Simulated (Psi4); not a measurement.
# H2O (SMILES O): HF/3-21G

Aim: the vertical singlet–triplet gap of H2O at HF/3-21G, from 2 runs. 

Program for the calculation: Psi4 1.11.

**The experiment to reproduce.**

From NIST CCCBDB, for the gas: dipole moment 1.85 D.

The results are compared with them further down.

## (1) The structure to begin with

H2O has 3 atoms, charge 0, and is taken as a singlet. SMILES: `O`. The coordinates come from a PBE0-D4/def2-TZVP relaxation.

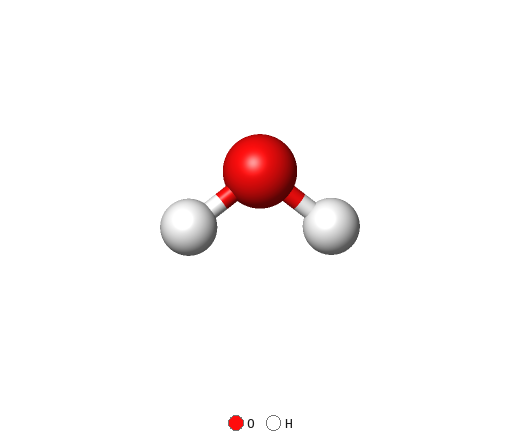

The structure, seen from a chosen angle (oxygen red, hydrogen white).

## (2) A single-point energy at HF/3-21G

input.inp

```
memory 1600 mb

molecule geom {
  O     -0.302700     0.200200    -0.140600
  H      0.466500     0.548400     0.315300
  H     -0.163800    -0.748600    -0.174700
  units angstrom
  symmetry c1
  no_reorient
  no_com
}

set basis 3-21G
set reference rhf
set puream true
set e_convergence 1e-09
set d_convergence 1e-08
set scf_type pk

result, w = energy("hf", return_wfn=True)
oeprop(w, "MAYER_INDICES", "QUADRUPOLE", "DIPOLE", title="HF")
print_variables()
```

Command:

```sh
$ psi4 -n 1 input.inp input.out
```

input.out:

```text
[...]
  Running in c1 symmetry.
[...]
  Nuclear repulsion =    9.171300754468179
[...]
  Multiplicity = 1
[...]
  Nalpha       = 5
  Nbeta        = 5
[...]
    Number of basis functions: 13
[...]
   @RHF iter   1:   -75.52141064339206   -3.82157e-01   2.92349e-02 ADIIS/DIIS
[...]
   @RHF iter  10:   -75.58559558596568    1.42109e-14   7.63914e-10 DIIS
[...]
    Orbital Energies [Eh]
    ---------------------
    Doubly Occupied:
       1A    -20.428140     2A     -1.327655     3A     -0.685296
       4A     -0.536194     5A     -0.479182
[...]
  @RHF Final Energy:   -75.58559558596568
   => Energetics <=
    Nuclear Repulsion Energy =              9.1713007544681791
    One-Electron Energy =                -122.6008569773585748
    Two-Electron Energy =                  37.8439606369247130
    Total Energy =                        -75.5855955859656774
[...]
 Multipole Moments:
 ------------------------------------------------------------------------------------
     Multipole            Electronic (a.u.)      Nuclear  (a.u.)        Total (a.u.)
 ------------------------------------------------------------------------------------
 L = 1.  Multiply by 2.5417464519 to convert [e a0] to [Debye]
 Dipole X            :          4.7468348           -4.0041407            0.7426941
 Dipole Y            :         -3.1394925            2.6482622           -0.4912303
 Dipole Z            :          2.2048366           -1.8598685            0.3449681
 Magnitude           :                                                    0.9549370
 L = 2.  Multiply by 1.3450342976 to convert [e a0^2] to [Debye ang]
 Quadrupole XX       :         -8.3618557            3.4906123           -4.8712433
 Quadrupole XY       :          1.1883127           -0.3798007            0.8085120
[...]
```

Run time: 2 s. Hardware: 1 thread of Intel Xeon Platinum 8259CL at 2.50GHz (Skylake/Cascade Lake), shared host; peak memory 0.18 GiB.

## (3) The triplet, same level

calc.py

```python
import psi4

psi4.set_memory(1600000000)
psi4.set_num_threads(1)
psi4.core.set_output_file('psi4.out', False)

mol = psi4.geometry("""
0 3
O     -0.302700     0.200200    -0.140600
H      0.466500     0.548400     0.315300
H     -0.163800    -0.748600    -0.174700
units angstrom
symmetry c1
""")

psi4.set_options({
    'basis': '3-21G',
    'reference': 'uhf',
    'puream': True,
    'e_convergence': 1e-09,
    'd_convergence': 1e-08,
    'scf_type': 'pk',
    'maxiter': 100,
})

e_tot, wfn = psi4.energy('hf', molecule=mol, return_wfn=True)
psi4.oeprop(wfn, 'DIPOLE', 'QUADRUPOLE', 'MULLIKEN_CHARGES', title='HF')
print(f'total energy {e_tot:.8f} hartree = {e_tot * 27.211386:.5f} eV')
```

Command:

```sh
$ python calc.py
```

psi4.out:

```text
[...]
  Running in c1 symmetry.
[...]
  Nuclear repulsion =    9.171300754468179
[...]
  Multiplicity = 3
[...]
  Nalpha       = 6
  Nbeta        = 4
[...]
    Number of basis functions: 13
[...]
   @UHF iter   1:   -75.30690458944753   -1.67651e-01   1.12260e-02 DIIS/ADIIS
[...]
   @UHF iter  13:   -75.31857893572392   -6.82121e-13   1.80056e-09 DIIS
[...]
   @S^2 Observed:                2.003451322E+00
[...]
    Orbital Energies [Eh]
    ---------------------
    Alpha Occupied:
       1A    -20.640389     2A     -1.559220     3A     -0.838207
       4A     -0.759929     5A     -0.746213     6A     -0.128351
    Alpha Virtual:
       7A      0.244177     8A      1.138939     9A      1.216710
      10A      1.541555    11A      1.681710    12A      1.854312
      13A      2.906718
    Beta Occupied:
       1A    -20.583335     2A     -1.350777     3A     -0.783011
[...]
  @UHF Final Energy:   -75.31857893572392
   => Energetics <=
    Nuclear Repulsion Energy =              9.1713007544681791
    One-Electron Energy =                -120.9294906589518064
    Two-Electron Energy =                  36.4396109687597090
    Total Energy =                        -75.3185789357239202
  UHF NO Occupations:
  HONO-2 :    4  A 1.9989843
  HONO-1 :    5  A 1.0000000
[...]
 Multipole Moments:
 ------------------------------------------------------------------------------------
     Multipole            Electronic (a.u.)      Nuclear  (a.u.)        Total (a.u.)
 ------------------------------------------------------------------------------------
 L = 1.  Multiply by 2.5417464519 to convert [e a0] to [Debye]
 Dipole X            :         -0.8463160            0.8318109           -0.0145050
 Dipole Y            :          0.5106425           -0.5024246            0.0082178
 Dipole Z            :         -0.0000000            0.0000000           -0.0000000
 Magnitude           :                                                    0.0166712
 L = 2.  Multiply by 1.3450342976 to convert [e a0^2] to [Debye ang]
 Quadrupole XX       :         -8.7666686            2.6032703           -6.1633983
 Quadrupole XY       :         -0.7786870            0.9294148            0.1507278
[...]
  Mulliken Charges: (a.u.)
   Center  Symbol    Alpha    Beta     Spin     Total
       1     O     4.55127  3.53010  1.02118 -0.08137
       2     H     0.72451  0.23493  0.48959  0.04056
       3     H     0.72421  0.23497  0.48924  0.04081
   Total alpha =  6.00000, Total beta =  4.00000, Total charge =  0.00000
```

The script printed:

```text
total energy -75.31857894 hartree = -2049.52292 eV
```

It took 2 s on 1 thread of Intel Xeon Platinum 8259CL at 2.50GHz (Skylake/Cascade Lake), shared host; peak memory 0.18 GiB.

## (4) Results

Level: HF/3-21G.

```
                                        quantity         value
                           singlet: total energy  -75.58560 Eh
                          singlet: dipole moment        2.43 D
                            singlet: HOMO energy     -13.04 eV
                            singlet: LUMO energy       7.16 eV
                          singlet: HOMO–LUMO gap      20.20 eV
                           triplet: total energy  -75.31858 Eh
                          triplet: dipole moment        0.04 D
     triplet: HOMO energy (highest over α and β)      -3.49 eV
      triplet: LUMO energy (lowest over α and β)       1.74 eV
                                   triplet: ⟨S²⟩         2.003
vertical energy of the triplet above the singlet      7.266 eV
```

**Reading.** At this shape the triplet lies 7.27 eV (701 kJ/mol) above the singlet. At HF/3-21G: Experiment gives 1.85 D for the dipole moment (NIST CCCBDB), so the computed value is 0.58 D (31 %) too high.
